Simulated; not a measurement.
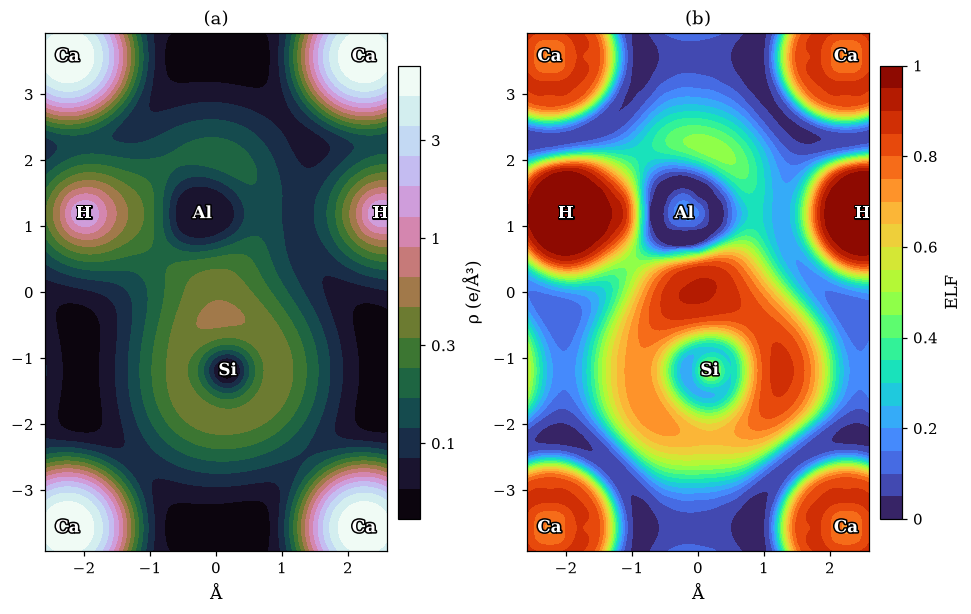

Figure 1: CaAlSiH. (a) valence charge density (pseudo); (b) electron localisation function on the (110) plane of the conventional cell.

Space group P3m1; a structure from a database of computed crystals, not necessarily the ambient phase; changed on purpose from its base cell (mode 4 frozen in at -0.059 Å, equal normal strain along x, y and z +0.0083).

These are results of DFT LDA, scalar-relativistic, plane waves, PAW, not measurements.

In a PAW calculation such maps are meaningful between the atoms, not at the nuclei.

```yaml
crystal:
  lattice:
    - [4.12350, 0.00000, 0.00000]
    - [-2.06175, 3.57105, 0.00000]
    - [0.00000, 0.00000, 4.49458]
  atoms:
    - { symbol: Ca, position: [0.00000, 0.00000, 0.01444] }
    - { symbol: Al, position: [0.66667, 0.33333, 0.46714] }
    - { symbol: Si, position: [0.33333, 0.66667, 0.55257] }
    - { symbol: H, position: [0.66667, 0.33333, 0.06856] }
```

Describe what can be read from this map.

Answer. The plane passes through Ca, Al, Si and H nuclei.
Al–H (1.79 Å): the density is about 0.33 e/Å³ at the midpoint; the ELF climbs to about 1 towards the hydrogen.
Ca–H (2.39 Å): ρ at the midpoint is about 0.17 e/Å³; the ELF climbs to about 1 towards the hydrogen.
Al–Si (2.41 Å): ρ is about 0.43 e/Å³ halfway; the ELF peaks at about 0.90 between the atoms.
Ca–Si (3.16 Å): the density is about 0.13 e/Å³ at the midpoint, with its minimum of 0.12 e/Å³ about 1.4 Å from Ca; the ELF peaks at about 0.75 in the valence shell of Si, 1.1 Å from its nucleus, and drops to about 0.10 between the two atoms.
Ca–Si (3.39 Å): ρ at the midpoint is about 0.11 e/Å³, with its minimum of 0.09 e/Å³ about 1.5 Å from Ca; the ELF peaks at about 0.75 in the valence shell of Si, 1.1 Å from its nucleus, and drops to about 0.05 between the two atoms.
Between the atoms the lowest density in this plane is 0.05 e/Å³.
The features right at Ca lie inside the PAW spheres, where the map follows smoothed inner orbitals and isn't to be read closely.

Time and hardware: the LDA single point behind this (4 atoms in its input) took 6.5 s of wall time on one thread of Intel Xeon 6975P-C (Granite Rapids), with a peak memory of 0.46 GiB. Launch command: `dft run input.yaml --threads 1 --pin off --max-ram 2048MiB --backend cpu --events-out ev --progress --plain --runs-dir out`. The host was shared, so the time is rough. The program was a development build.
